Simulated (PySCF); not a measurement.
# MeSi(SMe)3: NMR shifts at several levels of theory

How much do the NMR shifts of MeSi(SMe)3 (`CS[Si](C)(SC)SC`) depend on the level of theory, and what does each level cost?

Computed with PySCF 2.14.0, with density-fitted response routines of our own, on a single molecule in the gas phase. Atoms count from 0, in the outputs and in this text.

**Experimental background.**

From U. Herzog, Habilitationsschrift, TU Bergakademie Freiberg, 2002/2003, for a solution: 29Si shift of Si2 against TMS 34 ppm.

The results are compared with them further down.

## 1. Starting geometry

20 atoms, charge 0, multiplicity 1; geometry from: GFN2-xTB.

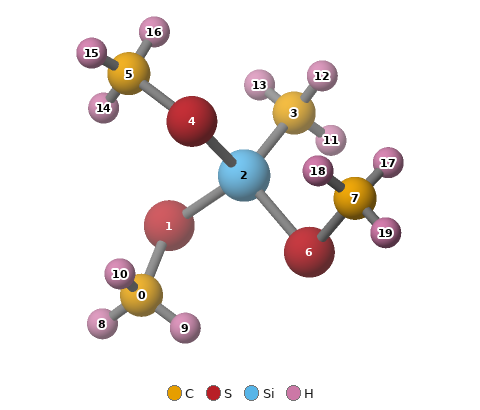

As it starts; carbon amber, sulfur red, silicon blue, hydrogen pink, atoms numbered.

## 2. Optimising the geometry at PBE0-D3(BJ)/def2-SVP

What the job is given:

```
{"job": {"xc": "PBE0", "basis": "def2-SVP", "d3": "d3bj", "grid": 1, "kind": "geom"}, "charge": 0, "multiplicity": 1}
C     -2.512554    -1.569116     0.395745
S     -1.875893    -0.678112    -1.059195
Si     0.121191    -0.211010    -0.390526
C      1.094054     0.383095    -1.911582
S      0.039888     1.334297     1.132150
C     -1.009889     2.545294     0.273994
S      0.995272    -1.956962     0.519133
C      2.490779    -1.210509     1.230811
H     -3.536956    -1.841266     0.165801
H     -1.911118    -2.457168     0.560826
H     -2.482208    -0.917586     1.263691
H      1.368883    -0.454139    -2.546074
H      2.003861     0.899128    -1.617239
H      0.496199     1.065793    -2.507559
H     -1.879478     2.044513    -0.140767
H     -1.311999     3.275309     1.017261
H     -0.435785     3.027011    -0.510772
H      3.153599    -0.895231     0.431642
H      2.210338    -0.369704     1.856372
H      2.966377    -1.981580     1.827182
```

Launch:

```console
$ OMP_NUM_THREADS=1 python probes_run.py task.json out
```

This one command runs all jobs of the session in turn.

What it wrote:

```text
step   0  E = -1642.52460228  max force = 0.012514
step   1  E = -1642.52904491  max force = 0.001196
step   2  E = -1642.52938414  max force = 0.000809
step   3  E = -1642.52966096  max force = 0.000813
step   4  E = -1642.52971764  max force = 0.000468
step   5  E = -1642.52976160  max force = 0.000322
step   6  E = -1642.52978323  max force = 0.000551
step   7  E = -1642.52979964  max force = 0.000604
step   8  E = -1642.52980774  max force = 0.000569
step   9  E = -1642.52982466  max force = 0.000290
step  10  E = -1642.52984350  max force = 0.000305
step  11  E = -1642.52986031  max force = 0.000334
step  12  E = -1642.52987058  max force = 0.000259
optimisation converged
```

Wall time 5.1 min (1 thread, shared host).

The steps of the relaxation:

| step | energy from step 0 (eV) | largest force component (eV/Å) |
| --- | --- | --- |
| 0 | 0.0000 | 0.6435 |
| 1 | -0.1209 | 0.0615 |
| 2 | -0.1301 | 0.0416 |
| 3 | -0.1377 | 0.0418 |
| 4 | -0.1392 | 0.0241 |
| 5 | -0.1404 | 0.0166 |
| 6 | -0.1410 | 0.0283 |
| 7 | -0.1414 | 0.0311 |
| 8 | -0.1416 | 0.0293 |
| 9 | -0.1421 | 0.0149 |
| 10 | -0.1426 | 0.0157 |
| 11 | -0.1431 | 0.0172 |
| 12 | -0.1434 | 0.0133 |

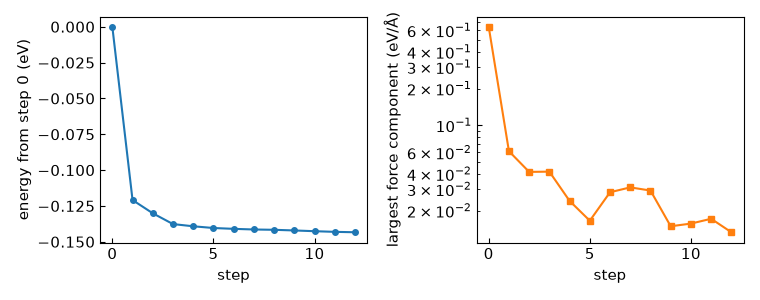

Energy and largest force along the relaxation.

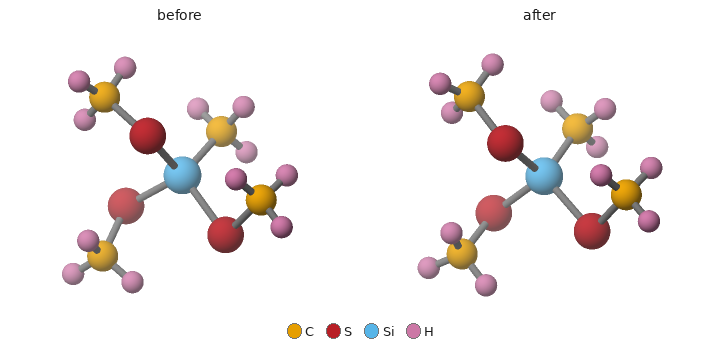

Before and after, at one scale.

Close pairs (by a distance rule), those that changed most:

| bond | before (Å) | after (Å) | change (Å) |
| --- | --- | --- | --- |
| Si2–C3 | 1.901 | 1.868 | -0.033 |
| S1–Si2 | 2.157 | 2.135 | -0.023 |
| Si2–S4 | 2.171 | 2.150 | -0.021 |
| Si2–S6 | 2.154 | 2.138 | -0.016 |
| C3–H13 | 1.086 | 1.101 | +0.015 |
| C3–H11 | 1.086 | 1.100 | +0.015 |
| C5–H14 | 1.086 | 1.100 | +0.014 |
| C3–H12 | 1.087 | 1.101 | +0.014 |

The final coordinates are the input of the step that follows.

| at the end point | value |
| --- | --- |
| point group (found at 0.08 Å tolerance) | C1 |
| rotational constants (GHz, main isotopes) | 1.045, 0.879, 0.678 |
| dipole moment (D) | 1.84 |

## 3. Shielding tensors: B97-D/pcSseg-1

What the job is given:

```
{"job": {"kind": "nmr", "xc": "B97-D", "basis": "pcSseg-1", "pop": false}, "charge": 0, "multiplicity": 1}
C     -2.546444    -1.546618     0.461725
S     -1.812462    -0.980491    -1.107686
Si     0.090343    -0.299494    -0.420248
C      0.961000     0.440717    -1.897890
S     -0.136982     1.117612     1.180692
C     -0.939541     2.477007     0.269151
S      1.112685    -1.973193     0.430134
C      2.588794    -1.175222     1.146845
H     -3.621538    -1.677575     0.282227
H     -2.106283    -2.502686     0.774158
H     -2.390875    -0.792717     1.246420
H      1.061138    -0.317318    -2.689206
H      1.965411     0.786421    -1.610154
H      0.400421     1.297941    -2.300720
H     -1.752192     2.088235    -0.361854
H     -1.364656     3.158730     1.017547
H     -0.216750     3.029840    -0.346782
H      3.257465    -0.794263     0.362398
H      2.312365    -0.358981     1.827536
H      3.117686    -1.952644     1.714328
```

With the program's defaults for keys left out, this is: GIAO B97-D/pcSseg-1 NMR shielding, non-relativistic, gas phase.

What it wrote:

```text
coarse grid: 18280 points
cycle   1  E = -1643.4893175054  dE =  3.606e-01  |g| = 6.037e-01  |ddm| = 4.128e+00
cycle   2  E = -1643.4072639842  dE =  8.205e-02  |g| = 8.287e-01  |ddm| = 1.573e+00
cycle   3  E = -1643.5882787367  dE = -1.810e-01  |g| = 1.124e-01  |ddm| = 9.341e-01
cycle   4  E = -1643.5918712009  dE = -3.592e-03  |g| = 3.425e-02  |ddm| = 2.097e-01
cycle   5  E = -1643.5921787852  dE = -3.076e-04  |g| = 1.214e-02  |ddm| = 5.645e-02
cycle   6  E = -1643.5922166153  dE = -3.783e-05  |g| = 3.353e-03  |ddm| = 1.730e-02
cycle   7  E = -1643.5922194679  dE = -2.853e-06  |g| = 8.132e-04  |ddm| = 5.364e-03
final grid: 156464 points
cycle   8  E = -1643.6339781747  dE = -8.524e-05  |g| = 1.728e-02  |ddm| = 4.036e-02
cycle   9  E = -1643.6338844133  dE =  9.376e-05  |g| = 2.376e-02  |ddm| = 3.891e-02
cycle  10  E = -1643.6340230978  dE = -1.387e-04  |g| = 3.830e-03  |ddm| = 2.921e-02
cycle  11  E = -1643.6340269680  dE = -3.870e-06  |g| = 6.405e-04  |ddm| = 4.743e-03
cycle  12  E = -1643.6340270836  dE = -1.156e-07  |g| = 1.335e-04  |ddm| = 9.566e-04
cycle  13  E = -1643.6340270879  dE = -4.351e-09  |g| = 3.853e-05  |ddm| = 1.797e-04
cycle  14  E = -1643.6340270883  dE = -3.829e-10  |g| = 1.084e-05  |ddm| = 5.297e-05
converged SCF energy = -1643.6340270883

GIAO shielding tensors (ppm)
atom      isotropic    diamagn.    paramagn.     s11        s22        s33       span
  0 C      162.760     249.939     -87.179    151.348    153.517    183.416     32.068
  1 S      641.775    1061.134    -419.359    552.714    568.952    803.659    250.945
  2 Si     292.539     882.219    -589.681    251.037    293.964    332.615     81.578
  3 C      177.525     255.548     -78.023    167.317    177.389    187.868     20.551
  4 S      647.343    1062.439    -415.097    540.616    590.232    811.180    270.564
  5 C      164.035     250.394     -86.359    151.517    156.137    184.452     32.935
  6 S      623.346    1061.425    -438.078    523.219    602.594    744.226    221.007
  7 C      162.809     249.858     -87.049    149.301    156.524    182.603     33.302
  8 H       29.590      28.310       1.280     23.954     26.316     38.499     14.544
  9 H       29.207      30.302      -1.095     23.337     27.752     36.533     13.196
 10 H       28.912      31.622      -2.710     22.909     30.015     33.811     10.902
 11 H       30.999      30.375       0.624     26.788     28.474     37.734     10.946
 12 H       30.848      31.881      -1.033     26.667     28.987     36.889     10.222
 13 H       30.771      31.945      -1.174     26.034     29.969     36.308     10.274
 14 H       29.142      31.337      -2.195     23.290     29.414     34.721     11.431
 15 H       29.557      28.958       0.598     24.005     26.338     38.327     14.322
 16 H       29.596      30.858      -1.262     24.008     27.428     37.353     13.346
 17 H       29.367      30.383      -1.016     24.037     27.465     36.597     12.560
 18 H       29.203      31.665      -2.463     22.423     30.281     34.904     12.481
 19 H       29.523      28.210       1.313     23.915     26.378     38.276     14.360
```

Run time: 60 s. Hardware: 1 thread, shared host.

The references, computed at this level on geometries of the same kind, shield at (ppm): 1H TMS 31.41, 13C TMS 179.2, 29Si TMS 347.2, 33S CS2 497. Their shielding less the atom's gives the shift. The references are single molecules in the gas phase. Atoms listed in one row are averaged.

| atoms | environment | σ (ppm) | δ (ppm) | measured |
| --- | --- | --- | --- | --- |
| C0, C5, C7 | methyl carbon bonded to S | 163.2 | 16.0 | – |
| C3 | methyl carbon bonded to Si | 177.5 | 1.6 | – |
| H8, H9, H10, H14, H15 and 4 more | hydrogen on a methyl carbon bonded to S | 29.34 | 2.07 | – |
| H11, H12, H13 | hydrogen on a methyl carbon bonded to Si | 30.87 | 0.54 | – |
| S1, S4, S6 | sulfur bonded to C, Si | 637 | -140 | – |
| Si2 | silicon bonded to C, 3 S | 292.5 | 54.7 | 34.0 |

Measured data from: solution; U. Herzog, Habilitationsschrift, TU Bergakademie Freiberg, 2002/2003, against TMS.

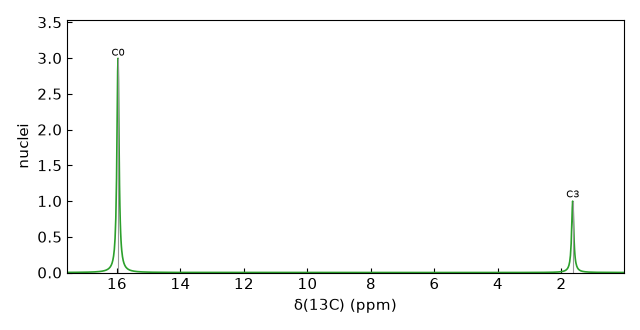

13C lines at the computed shifts, without couplings. Lines are broadened to a width of 0.08 ppm (Lorentzian).

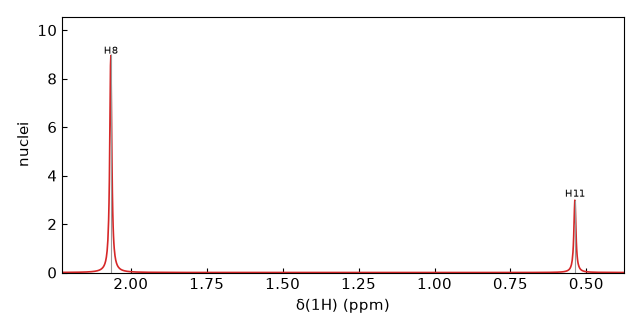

1H lines at the computed shifts, without couplings. Lines are broadened to a width of 0.01 ppm (Lorentzian).

## 4. Nuclear shieldings: LDA/pcSseg-1

The job, as its differences from that of step 3:

```diff
@@ -1,2 +1,2 @@
-{"job": {"kind": "nmr", "xc": "B97-D", "basis": "pcSseg-1", "pop": false}, "charge": 0, "multiplicity": 1}
+{"job": {"kind": "nmr", "xc": "LDA", "basis": "pcSseg-1", "pop": false}, "charge": 0, "multiplicity": 1}
 C     -2.546444    -1.546618     0.461725
```

With the program's defaults for keys left out, this is: GIAO LDA/pcSseg-1 NMR shielding, non-relativistic, gas phase.

What it wrote:

```text
coarse grid: 18280 points
cycle   1  E = -1636.8332345321  dE =  3.790e-01  |g| = 6.683e-01  |ddm| = 4.169e+00
cycle   2  E = -1636.6950212165  dE =  1.382e-01  |g| = 9.818e-01  |ddm| = 1.564e+00
cycle   3  E = -1636.9472935720  dE = -2.523e-01  |g| = 1.254e-01  |ddm| = 9.687e-01
cycle   4  E = -1636.9517271964  dE = -4.434e-03  |g| = 4.800e-02  |ddm| = 2.430e-01
cycle   5  E = -1636.9522686157  dE = -5.414e-04  |g| = 1.264e-02  |ddm| = 6.985e-02
cycle   6  E = -1636.9523061681  dE = -3.755e-05  |g| = 4.502e-03  |ddm| = 1.897e-02
cycle   7  E = -1636.9523112588  dE = -5.091e-06  |g| = 1.135e-03  |ddm| = 7.210e-03
final grid: 156464 points
cycle   8  E = -1636.9945320720  dE = -3.332e-05  |g| = 5.006e-03  |ddm| = 2.987e-02
cycle   9  E = -1636.9945259008  dE =  6.171e-06  |g| = 6.945e-03  |ddm| = 1.265e-02
cycle  10  E = -1636.9945376036  dE = -1.170e-05  |g| = 1.142e-03  |ddm| = 7.739e-03
cycle  11  E = -1636.9945379734  dE = -3.698e-07  |g| = 2.180e-04  |ddm| = 1.795e-03
cycle  12  E = -1636.9945379860  dE = -1.262e-08  |g| = 6.151e-05  |ddm| = 3.351e-04
cycle  13  E = -1636.9945379870  dE = -9.359e-10  |g| = 2.029e-05  |ddm| = 1.035e-04
converged SCF energy = -1636.9945379870

GIAO shielding tensors (ppm)
atom      isotropic    diamagn.    paramagn.     s11        s22        s33       span
  0 C      166.660     251.622     -84.962    154.126    157.054    188.800     34.674
  1 S      632.405    1059.719    -427.313    541.053    564.636    791.527    250.474
  2 Si     255.770     881.963    -626.193    209.853    257.795    299.662     89.809
  3 C      179.396     256.550     -77.154    166.837    178.828    192.522     25.685
  4 S      641.634    1060.852    -419.218    534.388    594.424    796.091    261.703
  5 C      168.147     252.003     -83.856    154.422    159.857    190.161     35.739
  6 S      614.554    1060.054    -445.500    512.158    608.176    723.326    211.169
  7 C      166.736     251.552     -84.816    151.730    160.890    187.589     35.858
  8 H       29.031      28.008       1.023     23.107     25.664     38.323     15.216
  9 H       28.672      29.771      -1.100     22.489     27.204     36.321     13.832
 10 H       28.389      30.818      -2.428     22.158     29.560     33.450     11.292
 11 H       30.420      29.788       0.632     25.950     27.724     37.585     11.636
 12 H       30.243      31.120      -0.876     25.799     28.258     36.674     10.875
 13 H       30.134      31.209      -1.076     25.106     29.312     35.983     10.877
 14 H       28.602      30.591      -1.989     22.540     28.932     34.335     11.795
 15 H       28.986      28.507       0.478     23.135     25.688     38.134     14.999
 16 H       29.103      30.252      -1.149     23.215     26.910     37.183     13.968
 17 H       28.812      29.823      -1.011     23.220     26.957     36.259     13.038
 18 H       28.680      30.899      -2.220     21.585     29.837     34.617     13.032
 19 H       28.937      27.910       1.027     23.053     25.731     38.028     14.975
```

Wall time 47 s (1 thread, shared host).

This run: δ C0 13.5, C3 1.3, S1 -149, Si2 62.6, H8 2.03, H11 0.56 ppm (means over like atoms).

## 5. Nuclear shieldings: PBE0/STO-3G

The job, as its differences from that of step 4:

```diff
@@ -1,2 +1,2 @@
-{"job": {"kind": "nmr", "xc": "LDA", "basis": "pcSseg-1", "pop": false}, "charge": 0, "multiplicity": 1}
+{"job": {"kind": "nmr", "xc": "PBE0", "basis": "STO-3G", "pop": true}, "charge": 0, "multiplicity": 1}
 C     -2.546444    -1.546618     0.461725
```

Level: GIAO PBE0/STO-3G NMR shielding, non-relativistic, gas phase.

What it wrote:

```text
coarse grid: 18280 points
cycle   1  E = -1624.6386240964  dE = -2.467e-01  |g| = 4.209e-01  |ddm| = 5.447e+00
cycle   2  E = -1624.6639500372  dE = -2.533e-02  |g| = 3.759e-01  |ddm| = 1.558e+00
cycle   3  E = -1624.7203829548  dE = -5.643e-02  |g| = 3.622e-02  |ddm| = 7.510e-01
cycle   4  E = -1624.7208919015  dE = -5.089e-04  |g| = 7.703e-03  |ddm| = 7.433e-02
cycle   5  E = -1624.7209088834  dE = -1.698e-05  |g| = 2.539e-03  |ddm| = 1.514e-02
cycle   6  E = -1624.7209111891  dE = -2.306e-06  |g| = 1.760e-04  |ddm| = 4.286e-03
final grid: 156464 points
cycle   7  E = -1624.6819881543  dE = -4.350e-06  |g| = 6.389e-03  |ddm| = 1.900e-02
cycle   8  E = -1624.6819877948  dE =  3.595e-07  |g| = 6.485e-03  |ddm| = 1.833e-02
cycle   9  E = -1624.6820015180  dE = -1.372e-05  |g| = 1.257e-04  |ddm| = 9.308e-03
cycle  10  E = -1624.6820015237  dE = -5.737e-09  |g| = 2.730e-05  |ddm| = 2.672e-04
cycle  11  E = -1624.6820015240  dE = -2.719e-10  |g| = 4.758e-06  |ddm| = 4.912e-05
converged SCF energy = -1624.6820015240

GIAO shielding tensors (ppm)
atom      isotropic    diamagn.    paramagn.     s11        s22        s33       span
  0 C      213.036     247.928     -34.892    203.217    204.783    231.108     27.891
  1 S      859.142    1047.057    -187.915    759.844    791.166   1026.416    266.572
  2 Si     459.826     876.462    -416.636    403.244    472.746    503.488    100.244
  3 C      235.392     249.285     -13.893    230.748    236.916    238.513      7.765
  4 S      864.279    1049.009    -184.730    752.957    795.684   1044.196    291.239
  5 C      213.403     248.249     -34.846    203.009    205.521    231.678     28.669
  6 S      846.597    1047.248    -200.651    754.574    783.407   1001.809    247.234
  7 C      212.890     247.040     -34.150    201.655    205.423    231.593     29.938
  8 H       31.813      29.006       2.807     25.802     27.661     41.977     16.175
  9 H       31.885      31.222       0.664     25.716     30.448     39.491     13.775
 10 H       31.758      33.155      -1.397     24.881     33.238     37.155     12.274
 11 H       32.438      31.302       1.136     26.536     29.150     41.626     15.090
 12 H       32.504      32.921      -0.418     26.524     30.084     40.903     14.379
 13 H       32.433      32.795      -0.362     26.193     30.673     40.433     14.240
 14 H       32.045      33.048      -1.002     25.483     32.756     37.897     12.414
 15 H       31.908      29.905       2.003     25.958     27.833     41.934     15.977
 16 H       32.165      32.138       0.027     26.374     30.169     39.952     13.578
 17 H       32.126      31.549       0.577     26.399     30.413     39.566     13.167
 18 H       32.077      32.887      -0.809     25.034     33.011     38.187     13.153
 19 H       31.849      28.846       3.003     25.732     27.892     41.924     16.192
```

It took 9.9 s on 1 thread, shared host.

This run: δ C0 21.6, C3 -0.7, S1 -232, Si2 57.8, H8 0.65, H11 0.15 ppm (means over like atoms).

## 6. Nuclear shieldings: PBE0/6-31G

The job, as its differences from that of step 5:

```diff
@@ -1,2 +1,2 @@
-{"job": {"kind": "nmr", "xc": "PBE0", "basis": "STO-3G", "pop": true}, "charge": 0, "multiplicity": 1}
+{"job": {"kind": "nmr", "xc": "PBE0", "basis": "6-31G", "pop": true}, "charge": 0, "multiplicity": 1}
 C     -2.546444    -1.546618     0.461725
```

Level: GIAO PBE0/6-31G NMR shielding, non-relativistic, gas phase.

What it wrote:

```text
coarse grid: 18280 points
cycle   1  E = -1642.8967538370  dE =  6.569e-01  |g| = 4.301e-01  |ddm| = 4.334e+00
cycle   2  E = -1642.8985182194  dE = -1.764e-03  |g| = 4.345e-01  |ddm| = 1.668e+00
cycle   3  E = -1642.9600942200  dE = -6.158e-02  |g| = 2.618e-02  |ddm| = 8.420e-01
cycle   4  E = -1642.9603227933  dE = -2.286e-04  |g| = 1.257e-02  |ddm| = 8.929e-02
cycle   5  E = -1642.9603784088  dE = -5.562e-05  |g| = 2.810e-03  |ddm| = 2.720e-02
cycle   6  E = -1642.9603804222  dE = -2.013e-06  |g| = 7.874e-04  |ddm| = 3.986e-03
final grid: 156464 points
cycle   7  E = -1642.8512498632  dE = -8.498e-06  |g| = 1.065e-02  |ddm| = 3.634e-02
cycle   8  E = -1642.8512303012  dE =  1.956e-05  |g| = 1.350e-02  |ddm| = 2.995e-02
cycle   9  E = -1642.8512827511  dE = -5.245e-05  |g| = 2.692e-04  |ddm| = 1.715e-02
cycle  10  E = -1642.8512827710  dE = -1.985e-08  |g| = 1.225e-04  |ddm| = 6.423e-04
cycle  11  E = -1642.8512827752  dE = -4.236e-09  |g| = 2.752e-05  |ddm| = 1.851e-04
cycle  12  E = -1642.8512827755  dE = -2.192e-10  |g| = 7.005e-06  |ddm| = 4.893e-05
converged SCF energy = -1642.8512827755

GIAO shielding tensors (ppm)
atom      isotropic    diamagn.    paramagn.     s11        s22        s33       span
  0 C      185.526     254.908     -69.382    174.702    176.316    205.560     30.858
  1 S      736.544    1057.636    -321.093    652.579    689.380    867.671    215.092
  2 Si     339.077     878.154    -539.077    290.823    341.413    384.995     94.172
  3 C      198.186     255.972     -57.786    188.900    197.065    208.594     19.694
  4 S      745.527    1057.939    -312.412    644.536    707.043    885.003    240.466
  5 C      186.353     254.127     -67.774    174.401    178.785    205.873     31.472
  6 S      719.331    1057.809    -338.478    619.211    723.365    815.417    196.206
  7 C      185.089     253.890     -68.801    171.943    178.898    204.425     32.482
  8 H       30.805      30.371       0.434     24.829     27.000     40.585     15.755
  9 H       30.479      30.484      -0.006     24.077     29.005     38.354     14.277
 10 H       30.372      30.186       0.186     23.525     32.044     35.547     12.022
 11 H       32.313      30.491       1.821     27.171     29.464     40.303     13.133
 12 H       32.359      31.271       1.088     27.117     30.423     39.537     12.421
 13 H       32.113      31.195       0.918     26.386     31.037     38.918     12.532
 14 H       30.645      30.375       0.270     24.199     31.204     36.530     12.331
 15 H       30.714      30.326       0.387     24.786     26.997     40.358     15.572
 16 H       30.969      30.853       0.116     24.966     28.764     39.177     14.212
 17 H       30.783      30.607       0.176     24.876     29.058     38.415     13.538
 18 H       30.584      30.307       0.277     23.290     31.827     36.634     13.344
 19 H       30.652      30.227       0.425     24.581     26.973     40.401     15.821
```

Run time: 20 s. Hardware: 1 thread, shared host.

Key values: δ C0 13.9, C3 1.3, S1 -193, Si2 105.7, H8 1.95, H11 0.35 ppm (means over like atoms).

[end of part 1 of 2]
